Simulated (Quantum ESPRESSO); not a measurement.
## A series of single points on CoPdO2

System: CoPdO2 (R-3m, 4 atoms in the cell).
Method: Kohn-Sham DFT of a periodic cell, LDA, GBRV 1.5 LDA, spin-polarised (Quantum ESPRESSO 7.5).

The 7 runs differ only in the geometry, by an even scaling of the cell at fixed fractional positions. The structure derives from a Materials Project entry.

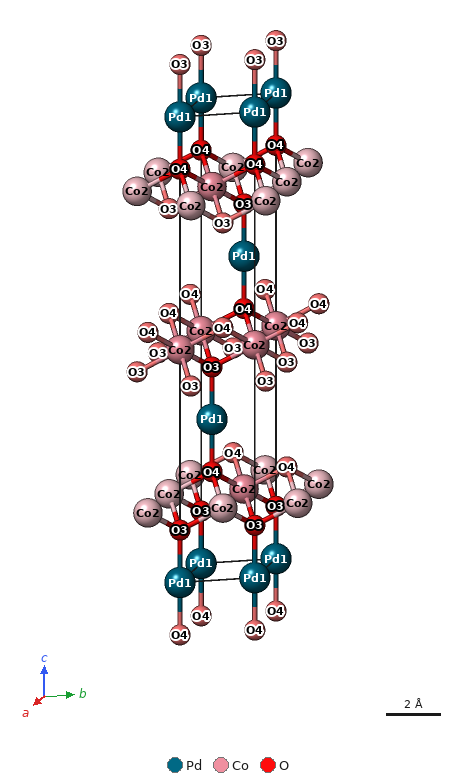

Figure 1. The structure of run 4 (ball-and-stick view of the cell 3 times as large as that of the calculation, set on its symmetry axes, seen slightly off an axis; neighbours outside the cell are drawn fainter; atoms are numbered from 1 in the order of the input). An atom can appear more than once, as a periodic image.

**Input of run 4**
```
&CONTROL
  calculation = 'scf'
  prefix = 'pwscf'
  outdir = './tmp'
  pseudo_dir = './pseudo'
  tstress = .true.
  disk_io = 'nowf'
/
&SYSTEM
  ibrav = 0
  nat = 4
  ntyp = 3
  ecutwfc = 56
  ecutrho = 448
  nbnd = 34
  occupations = 'smearing'
  smearing = 'fd'
  degauss = 0.00367493
  nspin = 2
  starting_magnetization(1) = 0
  starting_magnetization(2) = 0.1176
  starting_magnetization(3) = 0
/
&ELECTRONS
  conv_thr = 8d-10
  electron_maxstep = 120
  mixing_beta = 0.3
/
ATOMIC_SPECIES
Pd   106.4200 pd_lda_v1.4.uspp.F.UPF
Co    58.9332 co_lda_v1.2.uspp.F.UPF
O     15.9990 o_lda_v1.2.uspp.F.UPF
CELL_PARAMETERS angstrom
   1.4316899074    0.8265865534    5.9577715763
  -1.4316899074    0.8265865534    5.9577715763
   0.0000000000   -1.6531731068    5.9577715763
ATOMIC_POSITIONS crystal
Pd     0.0000000000    0.0000000000    0.0000000000
Co     0.5000000000    0.5000000000    0.5000000000
O      0.1124760000    0.1124760000    0.1124760000
O      0.8875240000    0.8875240000    0.8875240000
K_POINTS automatic
8 8 8 0 0 0
```

Command:
```bash
OMP_NUM_THREADS=1 mpirun -n 2 pw.x -nk 2 -in pw.in > pw.out
```

Lattice vectors (Å) and fractional positions of run 4:
```
   1.431690    0.826587    5.957772
  -1.431690    0.826587    5.957772
   0.000000   -1.653173    5.957772
Pd  0.000000  0.000000  0.000000
Co  0.500000  0.500000  0.500000
O   0.112476  0.112476  0.112476
O   0.887524  0.887524  0.887524
```

Run 2 differs from it as follows:
```diff
-   1.4316899074    0.8265865534    5.9577715763
-  -1.4316899074    0.8265865534    5.9577715763
-   0.0000000000   -1.6531731068    5.9577715763
+   1.4123403745    0.8154150954    5.8772512790
+  -1.4123403745    0.8154150954    5.8772512790
+   0.0000000000   -1.6308301908    5.8772512790
```

**Results, with one run withheld**

| run | volume per atom (Å³) | free energy per atom, from the lowest run given (meV) | pressure (GPa) |
| --- | --- | --- | --- |
| 1 | 9.941 | 0.00 | −3.14 |
| 2 | 10.153 | ? | ? |
| 3 | 10.364 | 20.87 | −12.73 |
| 4 | 10.576 | 40.04 | −16.68 |
| 5 | 10.787 | 64.12 | −20.17 |
| 6 | 10.999 | 92.52 | −23.22 |
| 7 | 11.210 | 124.71 | −25.90 |

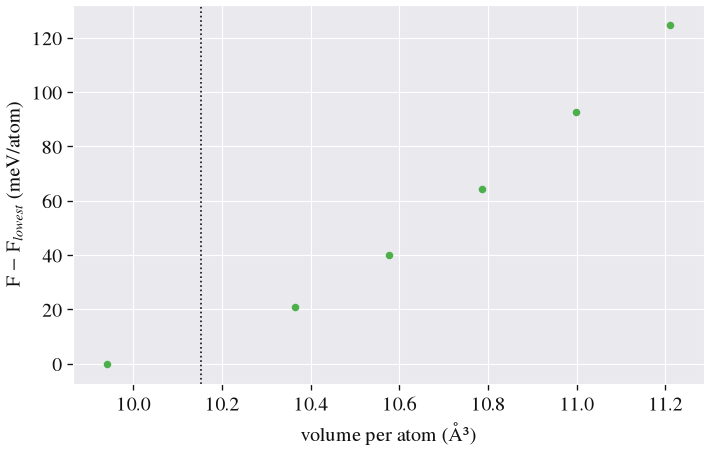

Figure 2. Free energy per atom of the runs given; the dotted line marks run 2.

What should run 2 give?

A cubic polynomial in V^(−2/3) (the Birch–Murnaghan form), fitted to the 6 runs given, misses them by at most 0.04 meV per atom. With x = V^(−2/3) − 0.20681 Å⁻², it reads F = 46.06 − 8391.5 x + 3.6618e+05 x² + 6.9057e+05 x³ (meV per atom). At run 2 it gives 7.31 meV per atom, and the run itself gives 7.27. The slope of the fit gives a pressure −dF/dV of −8.01 GPa there, and the run prints −8.23 GPa. The two needn't agree exactly: the fit is approximate, and the printed stress is taken on a finite basis. The fit has no minimum inside this range.

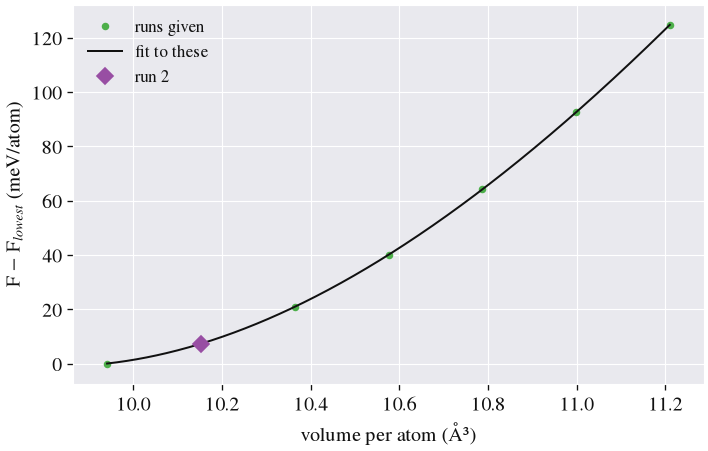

Figure 3. The fit and the withheld run.

**Some lines of the output (run 2)**
```
[...]
     total energy              =    -561.70042759 Ry
     total energy              =    -561.70044425 Ry
     total energy              =    -561.70021980 Ry
     total energy              =    -561.70034163 Ry
     total energy              =    -561.70034356 Ry
     total energy              =    -561.70034373 Ry
     total energy              =    -561.70034377 Ry
     total energy              =    -561.70034381 Ry
     total energy              =    -561.70034382 Ry
     the Fermi energy is    14.1136 ev
!    total energy              =    -561.70034382 Ry
     The total energy is F=E-TS. E is the sum of the following terms:
     Computing stress (Cartesian axis) and pressure
          total   stress  (Ry/bohr**3)                   (kbar)     P=      -82.31
```

Notes on the run: negative rho. Points of doubt noted for this run: coarse mesh.

Cost: 7 timed runs behind this (LDA single point; inputs of 4 atoms) took 4.8 to 5.3 min of wall time each (median 5.1 min), on 2 MPI ranks of Intel Xeon Platinum 8488C (Sapphire Rapids). The hosts were shared with other jobs, which can slow a run.
